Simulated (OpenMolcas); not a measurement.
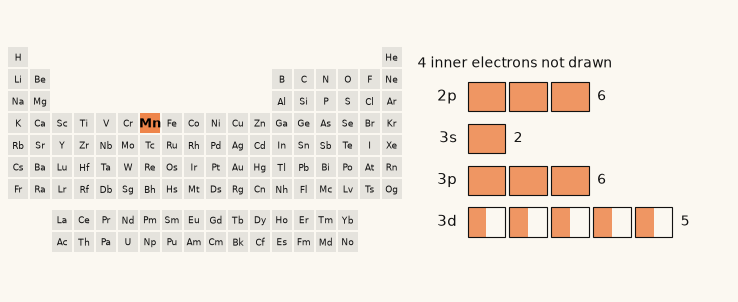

Left, the place of manganese in the periodic table; right, the outer shells of the leading configuration of the lowest level: a box for each of the 2l + 1 orbitals, shaded by the share of the shell that is filled, with the electron count at the right.

Multiconfigurational calculation: Mn²⁺ (part 1 of 2)

System: Mn²⁺, among 6 point charges of −2.2 e at 1.99 Å, octahedron (Oh), whose field is part of the energies.
Method: state-averaged CASSCF, active space 5 electrons in the shell 3d, basis ANO-RCC-VTZP, DKH2 scalar Hamiltonian, spin-orbit coupling by RASSI with atomic mean-field integrals (OpenMolcas).

## Summary

- outcome: converged
- energy of the lowest spin-free term: −1163.63991 hartree
- energy of the lowest spin-orbit level: −1163.63998 hartree
- largest spread among components of a term: 0.0 cm⁻¹
- hardware: 1 thread of AMD EPYC (Zen 5), 128 GiB of memory available, shared host
- wall time: 19 s

## Remarks

Without dynamic correlation the splittings between terms come out too large, often by 20 to 50 %. To bear in mind: point charges lack covalency, field too small at true ligand charges; small active space favours high spin, ground spin may be wrong.

## Input
```
&GATEWAY
Coord
1

Mn 0.0 0.0 0.0
Basis=ANO-RCC-VTZP
Group=XYZ
NoMove
AngMom=0.0 0.0 0.0
AMFI
XField
3 Angstrom 0
1.990000 0.000000 0.000000 -2.200000
0.000000 1.990000 0.000000 -2.200000
0.000000 0.000000 1.990000 -2.200000
&SEWARD
&RASSCF
FileOrb=start.orb
Symmetry=1
Spin=6
nActEl=5 0 0
Inactive=3 6
Ras2=5 0
CIRoot=1 1 1
SDav=1
CIMx=300
Iter=120 100
PrWF=0.3
OrbListing=Nothing
MaxOrb=0
SupSym
1
15 4 5 6 7 8 12 13 14 15 16 17 18 19 20 21
0
>>> COPY $Project.JobIph JOB001
&RASSCF
FileOrb=start.orb
Symmetry=1
Spin=4
nActEl=5 0 0
Inactive=3 6
Ras2=5 0
CIRoot=24 24 1
SDav=24
CIMx=300
Iter=120 100
PrWF=0.3
OrbListing=Nothing
MaxOrb=0
SupSym
1
15 4 5 6 7 8 12 13 14 15 16 17 18 19 20 21
0
>>> COPY $Project.JobIph JOB002
&RASSCF
FileOrb=start.orb
Symmetry=1
Spin=2
nActEl=5 0 0
Inactive=3 6
Ras2=5 0
CIRoot=75 75 1
SDav=75
CIMx=300
Iter=120 100
PrWF=0.3
OrbListing=Nothing
MaxOrb=0
SupSym
1
15 4 5 6 7 8 12 13 14 15 16 17 18 19 20 21
0
>>> COPY $Project.JobIph JOB003
&RASSI
NrOfJobIphs=3 1 24 75
1
1 2 3 4 5 6 7 8 9 10 11 12 13 14 15 16 17 18 19 20 21 22 23 24
1 2 3 4 5 6 7 8 9 10 11 12 13 14 15 16 17 18 19 20 21 22 23 24 25 26 27
28 29 30 31 32 33 34 35 36 37 38 39 40 41 42 43 44 45 46 47 48 49 50 51
52 53 54 55 56 57 58 59 60 61 62 63 64 65 66 67 68 69 70 71 72 73 74 75
IphNames
JOB001
JOB002
JOB003
EJob
SpinOrbit
DIPRint=1.0
SOCoupling=1000.0
Subsets=2
Property=9
'ANGMOM' 1 'ANGMOM' 2 'ANGMOM' 3 'MLTPL  1' 1 'MLTPL  1' 2 'MLTPL  1' 3
'AMFI' 1 'AMFI' 2 'AMFI' 3
SOProperty=3
'ANGMOM' 1 'ANGMOM' 2 'ANGMOM' 3
```

The file start.orb holds starting orbitals from an earlier step. A driver script formed the levels outside the program, from RASSI's spin-orbit matrix and the active-space energies, averaged over the components of each term or state.

Launched with:
```bash
OMP_NUM_THREADS=1 MOLCAS_MEM=1689 MOLCAS_PROJECT=a pymolcas a.inp > a.log  # once for each step of the input, in one work folder
```

## Output (extracts)
```
--- SEWARD ---
Basis set label: MN.ANO-RCC...6S5P3D2F1G.

      Electronic valence basis set:
      ------------------
      Associated Effective Charge  25.000000 au
      Associated Actual Charge     25.000000 au
      Nuclear Model: Point charge

      Shell  nPrim  nBasis  Cartesian Spherical Contaminant
         s      21       6        X
         p      15       5        X
         d      10       3                 X
         f       6       2                 X
         g       4       1                 X
                  Relativistic Douglas-Kroll-Hess integrals:
                    - DKH order of Hamiltonian: 2
                    - DKH order of Properties : 0
                  Atomic mean-field integrals
--- RASSCF ---
Wave function specifications:
      -----------------------------

      Number of closed shell electrons          18
      Number of electrons in active shells       5
      Max number of holes in RAS1 space          0
      Max nr of electrons in RAS3 space          0
      Number of inactive orbitals                9
      Number of active orbitals                  5
      Number of secondary orbitals              45
      Spin quantum number                      2.5
      State symmetry                             1
Orbital specifications:
      -----------------------

      Symmetry species                           1   2
                                                ag  au
      Frozen orbitals                            0   0
      Inactive orbitals                          3   6
      Active orbitals                            5   0
      RAS1 orbitals                              0   0
      RAS2 orbitals                              5   0
      RAS3 orbitals                              0   0
      Secondary orbitals                        22  23
      Deleted orbitals                           0   0
      Number of basis functions                 30  29
      Number of CSFs                             1
      Number of root(s) required                 1
      Iter CI   SX   CI       RASSCF       Energy    max ROT     max BLB   max BLB  Level Ln srch  Step   QN
          iter iter root      energy       change     param      element    value   shift minimum  type update
 Nr of preliminary CI iterations:   1
      Total energies have been shifted. Add                -1000.00 au
        1   1   13    1  -163.60855576    0.00E+00   1.39E-01*   8  16 1  1.30E-01*  0.00   0.00    SX    NO
        2   1   13    1  -163.62702074   -1.85E-02*  1.77E-01*   4  10 2  1.12E-01*  0.00   0.00    SX    NO
        3   1   13    1  -163.58574803    4.13E-02* -1.89E-01*   6  12 2 -1.58E-01*  0.00   0.00    SX    NO
        4   1   14    1  -163.61098983   -2.52E-02*  2.46E-01*   4  10 2  1.82E-01*  0.00   0.00    SX    NO
        5   1   12    1  -163.52251900    8.85E-02* -7.72E-02    4  10 2 -2.43E-01*  0.00   0.35    LS   YES
        6   1   13    1  -163.60716188   -8.46E-02*  1.06E-01*   6  12 2 -9.95E-02*  0.00   2.08    QN   YES
        7   1   12    1  -163.63973048   -3.26E-02*  3.61E-03    4  13 2  8.99E-03*  0.00   1.01    QN   YES
        8   1   11    1  -163.63989978   -1.69E-04* -1.25E-03    4  10 2  2.35E-03*  0.00   0.91    QN   YES
        9   1   10    1  -163.63990627   -6.49E-06* -9.66E-04    7  20 1  3.50E-04*  0.00   0.81    QN   YES
       10   1    9    1  -163.63990744   -1.16E-06* -2.39E-04    1  10 2  2.29E-04*  0.00   0.75    QN   YES
       11   1    9    1  -163.63990765   -2.15E-07* -6.65E-05    6  14 1  4.73E-05   0.00   0.87    QN   YES
       12   1    8    1  -163.63990766   -1.02E-08*  8.34E-06    6  12 2  1.41E-05   0.00   0.87    QN   YES
       13   1    5    1  -163.63990766   -3.49E-10  -3.97E-07    3  12 2  9.17E-07   0.00   0.97    QN   YES
      Convergence after 13 iterations
       14   1    5    1  -163.63990766   -1.59E-12  -3.97E-07    6  19 1  1.33E-07   0.00   0.97    QN   YES
      Natural orbitals and occupation numbers for root  1
      sym 1:   1.000000   1.000000   1.000000   1.000000   1.000000
::    RASSCF root number  1 Total energy:  -1163.63990766
--- RASSCF ---
Wave function specifications:
      -----------------------------

      Number of closed shell electrons          18
      Number of electrons in active shells       5
      Max number of holes in RAS1 space          0
      Max nr of electrons in RAS3 space          0
      Number of inactive orbitals                9
      Number of active orbitals                  5
      Number of secondary orbitals              45
      Spin quantum number                      1.5
      State symmetry                             1
Orbital specifications:
      -----------------------

      Symmetry species                           1   2
                                                ag  au
      Frozen orbitals                            0   0
      Inactive orbitals                          3   6
      Active orbitals                            5   0
      RAS1 orbitals                              0   0
      RAS2 orbitals                              5   0
      RAS3 orbitals                              0   0
      Secondary orbitals                        22  23
      Deleted orbitals                           0   0
      Number of basis functions                 30  29
      Number of CSFs                            24
      Number of root(s) required                24
      Iter CI   SX   CI       RASSCF       Energy    max ROT     max BLB   max BLB  Level Ln srch  Step   QN
          iter iter root      energy       change     param      element    value   shift minimum  type update
 Nr of preliminary CI iterations:   1
      Total energies have been shifted. Add                -1000.00 au
        1   1    6    0  -163.45615476    0.00E+00   6.97E-02    5  13 1 -2.20E-02*  0.00   0.00    SX    NO
        2   1   13    0  -163.45304361    3.11E-03*  8.61E-02    6  10 2 -5.39E-02*  0.00   0.00    SX    NO
        3   1   13    0  -163.45103668    2.01E-03* -1.37E-01*   6  10 2  7.17E-02*  0.00   0.00    SX    NO
        4   1   13    0  -163.43062319    2.04E-02*  1.55E-01*   6  10 2 -1.19E-01*  0.00   0.00    SX    NO
        5   1   13    0  -163.43633371   -5.71E-03*  1.13E-01*   6  10 2  1.48E-01*  0.00   0.51    SX   YES
        6   1   12    0  -163.45269843   -1.64E-02* -1.96E-02    4  12 1  3.33E-02*  0.00   0.69    QN   YES
        7   1   13    0  -163.45627792   -3.58E-03*  4.83E-02    6  10 2 -2.72E-02*  0.00   2.32    SX   YES
        8   1   13    0  -163.45697246   -6.95E-04* -4.55E-02    6  10 2  3.31E-02*  0.00   0.54    SX   YES
        9   1   13    0  -163.45636366    6.09E-04*  3.47E-02    6  10 2 -3.23E-02*  0.00   0.46    SX   YES
       10   1   13    0  -163.45812776   -1.76E-03*  1.10E-02    6  10 2  1.67E-02*  0.00   0.71    QN   YES
       11   1   11    0  -163.45844700   -3.19E-04* -2.19E-03    7  15 1  1.50E-03*  0.00   0.85    QN   YES
       12   1   10    0  -163.45845945   -1.25E-05* -2.07E-04    6  10 2 -3.33E-04*  0.00   1.08    QN   YES
       13   1    9    0  -163.45845965   -1.98E-07* -1.93E-05    6  10 2  6.85E-05   0.00   0.92    QN   YES
       14   1    7    0  -163.45845965   -3.13E-09   2.16E-06    6  10 2  3.88E-06   0.00   1.03    QN   YES
      Convergence after 14 iterations
       15   1    7    0  -163.45845965   -3.21E-11   2.16E-06    5  18 1 -4.35E-07   0.00   1.03    QN   YES
      Natural orbitals and occupation numbers for root  1
      sym 1:   1.016823   1.040627   0.149948   1.846858   0.945744
      Natural orbitals and occupation numbers for root  2
      sym 1:   1.016849   1.846813   0.149986   1.040645   0.945707
      Natural orbitals and occupation numbers for root  3
      sym 1:   1.886857   1.003202   1.000562   0.996276   0.113103
::    RASSCF root number  1 Total energy:  -1163.51481716
::    RASSCF root number  2 Total energy:  -1163.51481716
::    RASSCF root number  3 Total energy:  -1163.51481716
::    RASSCF root number  4 Total energy:  -1163.50208517
::    RASSCF root number  5 Total energy:  -1163.50208517
::    RASSCF root number  6 Total energy:  -1163.50208517
::    RASSCF root number  7 Total energy:  -1163.49757187
::    RASSCF root number  8 Total energy:  -1163.49757187
::    RASSCF root number  9 Total energy:  -1163.49560364
::    RASSCF root number 10 Total energy:  -1163.47047100
::    RASSCF root number 11 Total energy:  -1163.47047100
::    RASSCF root number 12 Total energy:  -1163.47047100
::    RASSCF root number 13 Total energy:  -1163.45926287
::    RASSCF root number 14 Total energy:  -1163.45926287
::    RASSCF root number 15 Total energy:  -1163.45723141
::    RASSCF root number 16 Total energy:  -1163.45723141
::    RASSCF root number 17 Total energy:  -1163.45723141
::    RASSCF root number 18 Total energy:  -1163.40423671
::    RASSCF root number 19 Total energy:  -1163.40423671
::    RASSCF root number 20 Total energy:  -1163.40423671
::    RASSCF root number 21 Total energy:  -1163.38789770
::    RASSCF root number 22 Total energy:  -1163.38644552
::    RASSCF root number 23 Total energy:  -1163.38644552
::    RASSCF root number 24 Total energy:  -1163.38644552
--- RASSCF ---
Wave function specifications:
      -----------------------------

      Number of closed shell electrons          18
      Number of electrons in active shells       5
      Max number of holes in RAS1 space          0
      Max nr of electrons in RAS3 space          0
      Number of inactive orbitals                9
      Number of active orbitals                  5
      Number of secondary orbitals              45
      Spin quantum number                      0.5
      State symmetry                             1
Orbital specifications:
      -----------------------

      Symmetry species                           1   2
                                                ag  au
      Frozen orbitals                            0   0
      Inactive orbitals                          3   6
      Active orbitals                            5   0
      RAS1 orbitals                              0   0
      RAS2 orbitals                              5   0
      RAS3 orbitals                              0   0
      Secondary orbitals                        22  23
      Deleted orbitals                           0   0
      Number of basis functions                 30  29
      Number of CSFs                            75
      Number of root(s) required                75
      Iter CI   SX   CI       RASSCF       Energy    max ROT     max BLB   max BLB  Level Ln srch  Step   QN
          iter iter root      energy       change     param      element    value   shift minimum  type update
 Nr of preliminary CI iterations:   1
      Total energies have been shifted. Add                -1000.00 au
        1   1   11    0  -163.35100361    0.00E+00   3.91E-02    4  12 1 -1.33E-02*  0.00   0.00    SX    NO
        2   1   15    0  -163.35023640    7.67E-04* -4.94E-02    4  12 2 -3.16E-02*  0.00   0.00    SX    NO
        3   1   16    0  -163.34907299    1.16E-03* -7.61E-02    4  12 2  4.34E-02*  0.00   0.00    SX    NO
        4   1   15    0  -163.34362201    5.45E-03* -9.83E-02    4  12 2 -6.90E-02*  0.00   0.00    SX    NO
        5   1   18    0  -163.34135855    2.26E-03*  7.22E-02    4  12 2  9.25E-02*  0.00   0.46    SX   YES
        6   1   15    0  -163.35059917   -9.24E-03* -1.25E-02    4  12 2 -1.64E-02*  0.00   0.76    QN   YES
        7   1   14    0  -163.35160818   -1.01E-03* -2.00E-02    4  12 2 -1.01E-02*  0.00   1.78    SX   YES
        8   1   15    0  -163.35149530    1.13E-04* -1.73E-02    4  12 2  1.59E-02*  0.00   0.45    SX   YES
        9   1   15    0  -163.35170639   -2.11E-04* -6.13E-03    4  12 2 -9.74E-03*  0.00   0.60    QN   YES
       10   1   13    0  -163.35187148   -1.65E-04* -1.06E-03    4  12 2 -7.77E-04*  0.00   1.13    QN   YES
       11   1    9    0  -163.35187387   -2.39E-06*  1.07E-04    4  17 1 -7.52E-05   0.00   0.92    QN   YES
       12   1    8    0  -163.35187390   -2.59E-08* -6.64E-06    4  12 2  2.29E-05   0.00   0.93    QN   YES
       13   1    5    0  -163.35187390   -4.06E-10  -1.01E-06    4  12 1  1.48E-06   0.00   0.95    QN   YES
      Convergence after 13 iterations
       14   1    5    0  -163.35187390   -3.41E-12  -1.01E-06    3  11 1 -2.09E-07   0.00   0.95    QN   YES
      Natural orbitals and occupation numbers for root  1
      sym 1:   1.840326   1.847426   0.164684   1.009934   0.137631
      Natural orbitals and occupation numbers for root  2
      sym 1:   0.188082   0.128010   1.820170   1.832821   1.030917
      Natural orbitals and occupation numbers for root  3
      sym 1:   1.824413   0.199209   0.124427   1.042420   1.809531
::    RASSCF root number  1 Total energy:  -1163.46178092
::    RASSCF root number  2 Total energy:  -1163.46178092
::    RASSCF root number  3 Total energy:  -1163.46178092
::    RASSCF root number  4 Total energy:  -1163.45316401
::    RASSCF root number  5 Total energy:  -1163.44827138
::    RASSCF root number  6 Total energy:  -1163.44827138
::    RASSCF root number  7 Total energy:  -1163.44827138
::    RASSCF root number  8 Total energy:  -1163.44765582
::    RASSCF root number  9 Total energy:  -1163.44765582
::    RASSCF root number 10 Total energy:  -1163.44765582
::    RASSCF root number 11 Total energy:  -1163.44334710
::    RASSCF root number 12 Total energy:  -1163.44334710
::    RASSCF root number 13 Total energy:  -1163.43528942
::    RASSCF root number 14 Total energy:  -1163.42396081
::    RASSCF root number 15 Total energy:  -1163.42396081
::    RASSCF root number 16 Total energy:  -1163.42396081
::    RASSCF root number 17 Total energy:  -1163.42302792
::    RASSCF root number 18 Total energy:  -1163.42302792
::    RASSCF root number 19 Total energy:  -1163.41322250
::    RASSCF root number 20 Total energy:  -1163.41322250
::    RASSCF root number 21 Total energy:  -1163.41322250
::    RASSCF root number 22 Total energy:  -1163.40069069
::    RASSCF root number 23 Total energy:  -1163.40069069
::    RASSCF root number 24 Total energy:  -1163.40069069
::    RASSCF root number 25 Total energy:  -1163.39461892
::    RASSCF root number 26 Total energy:  -1163.39393914
::    RASSCF root number 27 Total energy:  -1163.39393914
::    RASSCF root number 28 Total energy:  -1163.39393914
::    RASSCF root number 29 Total energy:  -1163.38920275
::    RASSCF root number 30 Total energy:  -1163.38920275
```

(Continued in part 2.)
